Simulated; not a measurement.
# BAs: why a crystal expands when it is heated

BAs (space group F4̄3m, No. 216). Phonons at six volumes (PBE, Quantum ESPRESSO) give the vibrational free energy that is added to the static energy. Triangles mark the minima; the curves are shifted so that they don't overlap.

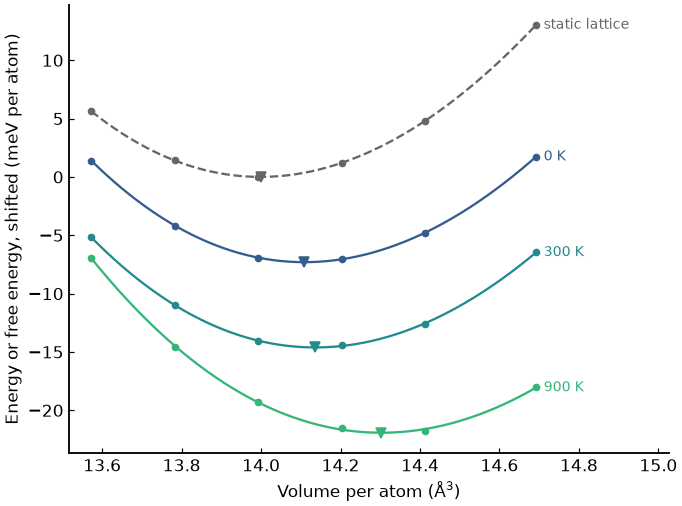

Zero-point vibrations alone move the best volume from 14.00 to 14.11 Å³ per atom, by 0.78 %. At 900 K the minimum lies at 14.30 Å³, 1.4 % above that at 0 K. Where phonons soften on expansion, a larger volume gains entropy, and with temperature that outweighs the elastic cost.

Values given without a source come from calculations.

Measured cost of this study's runs, whether or not they are used above (PBE, BAs, cutoff 40 Ry), on shared hosts:

| program | run | atoms | k-mesh | supercell | hardware | runs | wall time |
| --- | --- | --- | --- | --- | --- | --- | --- |
| Quantum ESPRESSO's pw.x | SCF | 2 | 6×6×6 | – | 8 MPI ranks of Arm Neoverse V1 | 1 | 1.2 s |
| Quantum ESPRESSO's pw.x | cell relaxation | 2 | 10×10×10 | – | 8 MPI ranks of Arm Neoverse V1 | 1 | 4.9 s |
| Quantum ESPRESSO's pw.x | SCF | 2 | 12×12×12 | – | 8 MPI ranks of Arm Neoverse V1 | 6 | 2.2 to 2.9 s each |
| Quantum ESPRESSO's ph.x | phonons by linear response | 2 | 12×12×12 | – | 8 MPI ranks of Arm Neoverse V1 | 6 | 19 to 29 s each |
| Quantum ESPRESSO's pw.x | SCF | 54 in the unit cell | 3×3×3 | 3×3×3 | 4 MPI ranks of Arm Neoverse V1 | 7 | 14 to 16 min each |

Each time is that of one step. Some steps read the files of earlier runs, which need not all be listed here.

[This study's Quantum ESPRESSO runs used version 7.5.]
